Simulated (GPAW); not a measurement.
## ZnO (zincite): what the settings do to the optical spectrum

Aim: to see which settings the spectrum of ZnO (zincite) depends on, and what each costs.

Program: GPAW 26.7.0. Level of theory: DFT, LDA, plane-wave PAW (GPAW data sets), scalar-relativistic, RPA, optical limit. Results are calculated unless marked as measured.

**1. The structure**

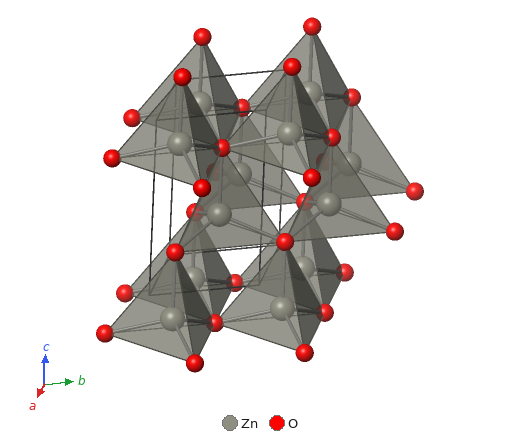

The starting structure, seen slightly off an axis (zinc grey, oxygen red). 2×2×1 cells are drawn. Some periodic images of atoms are drawn too.

Structure file:

```xyz
4
Lattice="3.2493 0.0000 0.0000 -1.6247 2.8140 0.0000 0.0000 0.0000 5.2057" Properties=species:S:1:pos:R:3 pbc="T T T"
Zn    1.6247    0.9380    0.0000
Zn    0.0000    1.8760    2.6029
O     0.0000    1.8760    4.5759
O     1.6247    0.9380    1.9730
```

**2. Bands for the response**

The response needs many more empty bands than the density does.

This step: DFT, LDA, plane-wave PAW (GPAW data sets), scalar-relativistic, bands at fixed density (GPAW 26.7.0).

Contents of nscf.py:

```python
from ase.dft.bandgap import bandgap
from gpaw import GPAW, FermiDirac

calc = GPAW('gs.gpw').fixed_density(kpts={'size': (12, 12, 6), 'gamma': True}, nbands=60, convergence={'bands': 54},
                                    occupations=FermiDirac(0.001), txt='nscf.txt')
print('gap (eV)', bandgap(calc, output=None)[0])
print('direct gap (eV)', bandgap(calc, direct=True, output=None)[0])
print('top band over the Fermi level (eV)', min(calc.get_eigenvalues(kpt=k)[53] for k in range(len(calc.get_ibz_k_points()))) - calc.get_fermi_level())
calc.write('full.gpw', mode='all')
```

The run is started by

```sh
> OMP_NUM_THREADS=1 python nscf.py
```

Numbers of over 12 decimals in the logs are rounded to 6 here.

Log:

```text
Diagonalizing LCAO Hamiltonian
Converting LCAO to pw mode
convergence criteria:
- Maximum integral of absolute [eigenst]ate change: 4e-08 eV^2 / valence electron
maximum number of iterations: 150

SCF iterations
|iter     |      energy | eigst |  dens |
|iter:   1||             | +3.76 |       |
|iter:   2||             | +2.54 |       |
|iter:   3||             | +1.65 |       |
[...]
|iter:  13||             | -6.70 |       |
|iter:  14||             | -7.25 |       |
|iter:  15||             | -7.63c|       |
SCF steps: 15
  __  _  _
 | _ |_)|_||  |
 |__||  | ||/\| - 26.7.0

Versions:
  Python: 3.12.14
  ASE:    3.29.0
  Numpy:  2.5.5
  Scipy:  1.18.1
  Libxc:  7.0.0

Input parameters:
  mode=PW(ecut=500.0),
  convergence={'bands': 54},
  gpts=array([18, 18, 27]),
  kpts=MonkhorstPack(size=(12, 12, 6), gamma=True),
  maxiter=150,
  nbands=60,
  occupations=Occupations(name='fermi-dirac', width=0.001, fixmagmom=False),
  parallel={},
  xc=XC(name='LDA')

--- standard output ---
gap (eV) 0.704953
direct gap (eV) 0.704953
top band over the Fermi level (eV) 41.217358
```

Run time: 3.4 min. Hardware: 1 thread of Arm Neoverse V1, shared host; peak memory 0.29 GiB.

This step gave:

| Property | Result |
| --- | --- |
| gap on the k-mesh | 0.7050 eV |
| direct gap on the mesh | 0.7050 eV |

**3. Dielectric function, RPA**

Transitions between filled and empty bands, summed over the zone, give the optical response, so mesh, band count and broadening shape it.

The induced potential is part of this response.

This step: DFT, LDA, plane-wave PAW (GPAW data sets), scalar-relativistic, RPA, optical limit (GPAW 26.7.0).

Contents of df.py:

```python
from gpaw.response.df import DielectricFunction

df = DielectricFunction('full.gpw', frequencies={'type': 'nonlinear', 'domega0': 0.03, 'omega2': 8},
                        ecut=50,
                        eta=0.15,
                        nbands=54,
                        txt='df.txt')
for direction in ['x', 'z']:
    df.get_dielectric_function(xc='RPA', direction=direction, filename=f'df_{direction}.csv')
```

The run is started by

```sh
> OMP_NUM_THREADS=1 python df.py
```

Log:

```text
Using integrator: PointIntegrator
NonLinearFrequencyDescriptor(from 0.000 to 65.973 eV, 499 points)
Nonperiodic BCs:  [False False False]
Using integrator: PointIntegrator
NonLinearFrequencyDescriptor(from 0.000 to 65.973 eV, 499 points)
Nonperiodic BCs:  [False False False]

Calculating chi0 body with:
    Ground state adapter containing:
    Number of spins: 1
    Number of kpoints: 864
    Number of irreducible kpoints: 100
    Number of completely occupied states: 18
    Number of partially occupied states: 18

    Linear response parametrization:
    q_c: [0.0, 0.0, 0.0]
[...]
Calculating chi0 optical extensions with:
    Ground state adapter containing:
    Number of spins: 1
    Number of kpoints: 864
    Number of irreducible kpoints: 100
    Number of completely occupied states: 18
    Number of partially occupied states: 18

    Linear response parametrization:
    Number of frequency points: 499
    Planewave cutoff: 50.0
    Number of bands: 54
    Number of planewaves: 37
    Broadening (eta): 0.15
Integrating chi0 head and wings.

Symmetries of q_c:
    Direct symmetries (Uq -> q): 6
    Indirect symmetries (TUq -> q): 6
In total 12 allowed symmetries.

100 groups of equivalent kpoints. 88.425926% reduction.

Integral kind: spectral function wings
```

It took 30 s on 1 thread; peak memory 0.26 GiB.

Numbers from this step:

- electronic dielectric constant ε∞, mean over x, y and z (by symmetry where fewer were run): 5.876

The Im ε has structure finer than the step of the table below, so its rows give means over 0.5 eV, whole bins alone (the curve runs from 0 to 14.0 eV). Peaks (eV: height): E ∥ x 0.72: 2.30, 1.38: 2.36, 1.84: 2.46, 3.51: 2.13, 4.61: 2.03, 6.87: 3.00, 10.45: 4.03; E ∥ z 1.42: 2.95, 4.56: 2.51, 6.02: 2.99, 6.87: 4.03, 8.15: 2.64, 10.66: 3.54, 11.87: 4.18.

Sum at mesh points, not converged in k; values under the direct gap are tails of Lorentzian lines. Im ε against photon energy; means over each step:

```csv
photon energy (eV),E ∥ x,E ∥ z
0.5,1.08,0.733
1.0,1.20,1.35
1.5,1.86,2.03
2.0,1.83,1.79
2.5,1.75,2.04
3.0,1.53,1.51
3.5,1.81,2.06
4.0,1.42,1.36
4.5,1.85,2.14
5.0,1.68,1.73
5.5,2.02,1.86
6.0,2.54,2.69
6.5,2.62,2.61
7.0,2.70,3.40
7.5,2.26,2.21
8.0,2.06,2.37
8.5,2.10,2.39
9.0,2.31,2.47
9.5,3.03,2.29
10.0,3.79,2.22
10.5,3.93,3.19
11.0,3.41,2.98
11.5,3.15,3.23
12.0,3.20,4.00
12.5,3.16,3.85
13.0,2.92,3.56
13.5,3.02,3.56
```

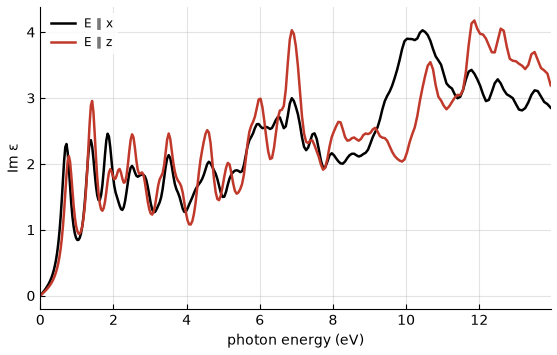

Im ε, plotted against photon energy.

**4. Scissors of 0.4 eV**

A scissors shift moves all empty bands up rigidly, as a cheap stand-in for the quasiparticle correction.

Changes to df.py since step 3:

```diff
@@ -6,2 +6,3 @@
                         nbands=54,
+                        eshift=0.4,
                         txt='df.txt')
```

The run is started by

```sh
> OMP_NUM_THREADS=1 python df.py
```

Log:

```text
Using integrator: PointIntegrator
NonLinearFrequencyDescriptor(from 0.000 to 65.973 eV, 499 points)
Nonperiodic BCs:  [False False False]
Using integrator: PointIntegrator
NonLinearFrequencyDescriptor(from 0.000 to 65.973 eV, 499 points)
Nonperiodic BCs:  [False False False]

Calculating chi0 body with:
    Ground state adapter containing:
    Number of spins: 1
    Number of kpoints: 864
    Number of irreducible kpoints: 100
    Number of completely occupied states: 18
    Number of partially occupied states: 18

    Linear response parametrization:
    q_c: [0.0, 0.0, 0.0]
[...]
Calculating chi0 optical extensions with:
    Ground state adapter containing:
    Number of spins: 1
    Number of kpoints: 864
    Number of irreducible kpoints: 100
    Number of completely occupied states: 18
    Number of partially occupied states: 18

    Linear response parametrization:
    Number of frequency points: 499
    Planewave cutoff: 50.0
    Number of bands: 54
    Number of planewaves: 37
    Broadening (eta): 0.15
Integrating chi0 head and wings.

Symmetries of q_c:
    Direct symmetries (Uq -> q): 6
    Indirect symmetries (TUq -> q): 6
In total 12 allowed symmetries.

100 groups of equivalent kpoints. 88.425926% reduction.

Integral kind: spectral function wings
```

Run time: 30 s. Hardware: 1 thread; peak memory 0.26 GiB.

Numbers from this step:

* electronic dielectric constant ε∞, mean over x, y and z (by symmetry where fewer were run): 5.226

The Im ε, E ∥ x has structure finer than the step of the table below, so its rows give means over 1 eV, whole bins alone (the curve runs from 0 to 14.0 eV). Peaks (eV: height): base run 0.7: 2.30, 1.4: 2.36, 1.8: 2.46, 3.5: 2.13, 4.6: 2.03, 6.9: 3.00, 10.4: 4.03; scissors of 0.4 eV 1.1: 2.34, 1.8: 2.37, 2.2: 2.47, 3.9: 2.12, 5.0: 2.02, 7.3: 3.00, 10.9: 4.02.

The runs together, line E ∥ x. Im ε, E ∥ x against photon energy; means over each step:

```csv
photon energy (eV),base run,scissors of 0.4 eV
1,1.56,1.02
2,1.73,1.84
3,1.67,1.65
4,1.61,1.59
5,1.81,1.73
6,2.46,2.16
7,2.59,2.69
8,2.10,2.22
9,2.40,2.14
10,3.69,3.21
11,3.44,3.78
12,3.19,3.20
13,3.00,3.06
```

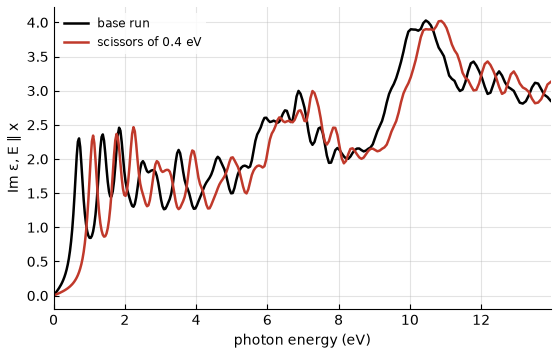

Im ε, E ∥ x against photon energy.

ε∞ goes from 5.88 to 5.23, at about the same cost with the bands' step included (this step alone took 30 s, against 30 s).

**5. Scissors of 0.8 eV**

Changes to df.py since step 4:

```diff
@@ -6,3 +6,3 @@
                         nbands=54,
-                        eshift=0.4,
+                        eshift=0.8,
                         txt='df.txt')
```

The run is started by

```sh
> OMP_NUM_THREADS=1 python df.py
```

Log:

```text
Using integrator: PointIntegrator
NonLinearFrequencyDescriptor(from 0.000 to 65.973 eV, 499 points)
Nonperiodic BCs:  [False False False]
Using integrator: PointIntegrator
NonLinearFrequencyDescriptor(from 0.000 to 65.973 eV, 499 points)
Nonperiodic BCs:  [False False False]

Calculating chi0 body with:
    Ground state adapter containing:
    Number of spins: 1
    Number of kpoints: 864
    Number of irreducible kpoints: 100
    Number of completely occupied states: 18
    Number of partially occupied states: 18

    Linear response parametrization:
    q_c: [0.0, 0.0, 0.0]
[...]
Calculating chi0 optical extensions with:
    Ground state adapter containing:
    Number of spins: 1
    Number of kpoints: 864
    Number of irreducible kpoints: 100
    Number of completely occupied states: 18
    Number of partially occupied states: 18

    Linear response parametrization:
    Number of frequency points: 499
    Planewave cutoff: 50.0
    Number of bands: 54
    Number of planewaves: 37
    Broadening (eta): 0.15
Integrating chi0 head and wings.

Symmetries of q_c:
    Direct symmetries (Uq -> q): 6
    Indirect symmetries (TUq -> q): 6
In total 12 allowed symmetries.

100 groups of equivalent kpoints. 88.425926% reduction.

Integral kind: spectral function wings
```

It took 30 s on 1 thread; peak memory 0.26 GiB.

This step gave:

| Quantity | Value |
| --- | --- |
| electronic dielectric constant ε∞, mean over x, y and z (by symmetry where fewer were run) | 4.807 |
| main peak of Im epsilon, first axis | 11.26 eV |

The Im ε, E ∥ x has structure finer than the step of the table below, so its rows give means over 1 eV, whole bins alone (the curve runs from 0 to 14.0 eV). Peaks (eV: height): base run 0.7: 2.30, 1.4: 2.36, 1.8: 2.46, 3.5: 2.13, 4.6: 2.03, 6.9: 3.00, 10.4: 4.03; scissors of 0.8 eV 1.5: 2.32, 2.2: 2.37, 2.7: 2.47, 4.3: 2.12, 5.4: 2.03, 7.7: 3.00, 11.3: 4.03.

The runs together, line E ∥ x. Table of Im ε, E ∥ x by photon energy; means over each step:

```csv
photon energy (eV),base run,scissors of 0.8 eV
1,1.56,0.530
2,1.73,1.58
3,1.67,1.81
4,1.61,1.69
5,1.81,1.63
6,2.46,1.83
7,2.59,2.57
8,2.10,2.52
9,2.40,2.08
10,3.69,2.61
11,3.44,3.84
12,3.19,3.30
13,3.00,3.20
```

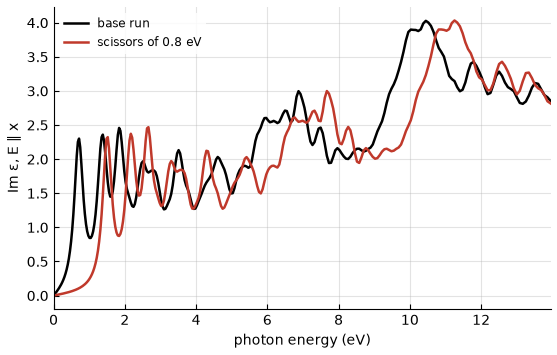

Im ε, E ∥ x, plotted against photon energy.

ε∞ goes from 5.88 to 4.81, at about the same cost with the bands' step included (this step alone took 30 s, against 30 s).

**6. Scissors of 1.2 eV**

The gap is opened by hand; the transitions move up and the static response falls.

Changes to df.py since step 5:

```diff
@@ -6,3 +6,3 @@
                         nbands=54,
-                        eshift=0.8,
+                        eshift=1.2,
                         txt='df.txt')
```

The run is started by

```sh
> OMP_NUM_THREADS=1 python df.py
```

Log:

```text
Using integrator: PointIntegrator
NonLinearFrequencyDescriptor(from 0.000 to 65.973 eV, 499 points)
Nonperiodic BCs:  [False False False]
Using integrator: PointIntegrator
NonLinearFrequencyDescriptor(from 0.000 to 65.973 eV, 499 points)
Nonperiodic BCs:  [False False False]

Calculating chi0 body with:
    Ground state adapter containing:
    Number of spins: 1
    Number of kpoints: 864
    Number of irreducible kpoints: 100
    Number of completely occupied states: 18
    Number of partially occupied states: 18

    Linear response parametrization:
    q_c: [0.0, 0.0, 0.0]
[...]
Calculating chi0 optical extensions with:
    Ground state adapter containing:
    Number of spins: 1
    Number of kpoints: 864
    Number of irreducible kpoints: 100
    Number of completely occupied states: 18
    Number of partially occupied states: 18

    Linear response parametrization:
    Number of frequency points: 499
    Planewave cutoff: 50.0
    Number of bands: 54
    Number of planewaves: 37
    Broadening (eta): 0.15
Integrating chi0 head and wings.

Symmetries of q_c:
    Direct symmetries (Uq -> q): 6
    Indirect symmetries (TUq -> q): 6
In total 12 allowed symmetries.

100 groups of equivalent kpoints. 88.425926% reduction.

Integral kind: spectral function wings
```

Elapsed: 30 s, on 1 thread; peak memory 0.26 GiB.

Numbers from this step:

| Item | Value |
| --- | --- |
| electronic dielectric constant ε∞, mean over x, y and z (by symmetry where fewer were run) | 4.502 |
| main peak of Im epsilon, first axis | 11.65 eV |

The Im ε, E ∥ x has structure finer than the step of the table below, so its rows give means over 0.5 eV, whole bins alone (the curve runs from 0 to 14.0 eV). Peaks (eV: height): base run 0.72: 2.30, 1.38: 2.36, 1.84: 2.46, 3.51: 2.13, 4.61: 2.03, 6.87: 3.00, 10.45: 4.03; scissors of 1.2 eV 1.91: 2.35, 2.59: 2.38, 3.06: 2.47, 4.70: 2.13, 5.82: 2.03, 8.09: 3.00, 11.63: 4.03.

The runs together, line E ∥ x. Table of Im ε, E ∥ x by photon energy; means over each step:

```csv
photon energy (eV),base run,scissors of 1.2 eV
0.5,1.08,0.0352
1.0,1.20,0.101
1.5,1.86,0.453
2.0,1.83,1.55
2.5,1.75,1.70
3.0,1.53,1.93
3.5,1.81,1.60
4.0,1.42,1.75
4.5,1.85,1.62
5.0,1.68,1.55
5.5,2.02,1.66
6.0,2.54,1.80
6.5,2.62,1.83
7.0,2.70,2.40
7.5,2.26,2.59
8.0,2.06,2.77
8.5,2.10,2.39
9.0,2.31,2.10
9.5,3.03,2.08
10.0,3.79,2.18
10.5,3.93,2.73
11.0,3.41,3.54
11.5,3.15,3.95
12.0,3.20,3.68
12.5,3.16,3.12
13.0,2.92,3.31
13.5,3.02,3.11
```

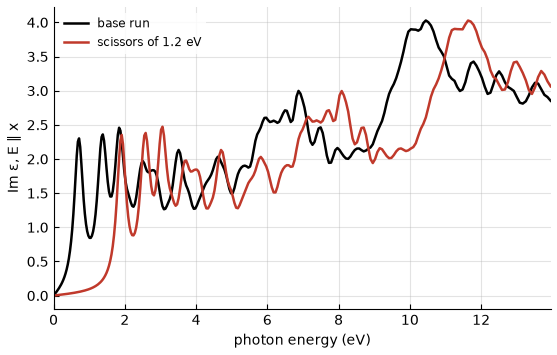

Im ε, E ∥ x, plotted against photon energy.

ε∞ goes from 5.88 to 4.50, at about the same cost with the bands' step included (this step alone took 30 s, against 30 s).

**7. Scissors of 1.6 eV**

Changes to df.py since step 6:

```diff
@@ -6,3 +6,3 @@
                         nbands=54,
-                        eshift=1.2,
+                        eshift=1.6,
                         txt='df.txt')
```

The run is started by

```sh
> OMP_NUM_THREADS=1 python df.py
```

Log:

```text
Using integrator: PointIntegrator
NonLinearFrequencyDescriptor(from 0.000 to 65.973 eV, 499 points)
Nonperiodic BCs:  [False False False]
Using integrator: PointIntegrator
NonLinearFrequencyDescriptor(from 0.000 to 65.973 eV, 499 points)
Nonperiodic BCs:  [False False False]

Calculating chi0 body with:
    Ground state adapter containing:
    Number of spins: 1
    Number of kpoints: 864
    Number of irreducible kpoints: 100
    Number of completely occupied states: 18
    Number of partially occupied states: 18

    Linear response parametrization:
    q_c: [0.0, 0.0, 0.0]
[...]
Calculating chi0 optical extensions with:
    Ground state adapter containing:
    Number of spins: 1
    Number of kpoints: 864
    Number of irreducible kpoints: 100
    Number of completely occupied states: 18
    Number of partially occupied states: 18

    Linear response parametrization:
    Number of frequency points: 499
    Planewave cutoff: 50.0
    Number of bands: 54
    Number of planewaves: 37
    Broadening (eta): 0.15
Integrating chi0 head and wings.

Symmetries of q_c:
    Direct symmetries (Uq -> q): 6
    Indirect symmetries (TUq -> q): 6
In total 12 allowed symmetries.

100 groups of equivalent kpoints. 88.425926% reduction.

Integral kind: spectral function wings
```

Wall time 30 s (1 thread); peak memory 0.26 GiB.

Numbers from this step:

- electronic dielectric constant ε∞, mean over x, y and z (by symmetry where fewer were run): 4.261
- main peak of Im epsilon, first axis: 12.05 eV

[end of part 1 of 2]

[Machine, clock and banner lines and Python warnings are left out of the logs.]

[Logs are printed without paths, hosts, clocks, repeated set-up lines and the standing remarks that a program may print on its own settings, such as how far it seeks lower states.]

[Hosts, paths, dates, database ids (printed as entryN), source tags and the programs' standing remarks are cut or masked in the printed files.]
